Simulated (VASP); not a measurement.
# Electronic density of states of GeSb₂Te₄

GeSb₂Te₄, trigonal, space group R3m (No. 160); a = 4.246 Å and c = 42.005 Å. Calculated in VASP with the r²SCAN functional (9 × 9 × 9 k-points). The curves are smoothed (Gaussian, σ = 0.1 eV). Projections count the spheres around the atoms, so they don't add up to the total; percentages are shares of the projected part. Zero is the top of the valence band.

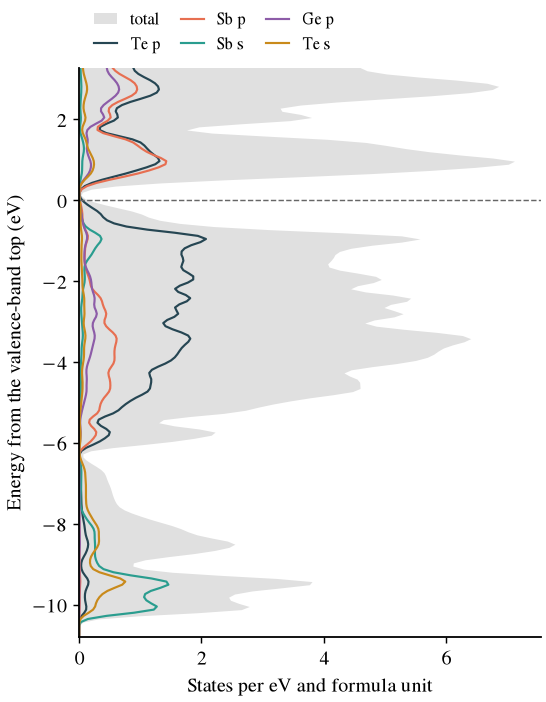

**Which shell makes up most of the top of the valence band?** Mainly Te p (66 %) with Sb s (10 %), counted over the uppermost 1 eV.

**Where in the plot is the highest peak of filled states, and what makes it?** Near −3.4 eV; mostly Te p (63 %) with Sb p (21 %).

**Read off the gap.** About 0.3 eV.

r²SCAN as a rule gives too small a gap. The run has no spin–orbit coupling, which matters for Te and Sb. The structure is taken as given: this run doesn't tell whether it is the form that the compound takes at room conditions.

Measured cost: 4.8 min on 4 MPI ranks of Intel Xeon 6975P-C (Granite Rapids), shared host (VASP, SCF and DOS, r2SCAN+rVV10, GeSb2Te4, 7 atoms, k-mesh 9×9×9, cutoff 410 eV).
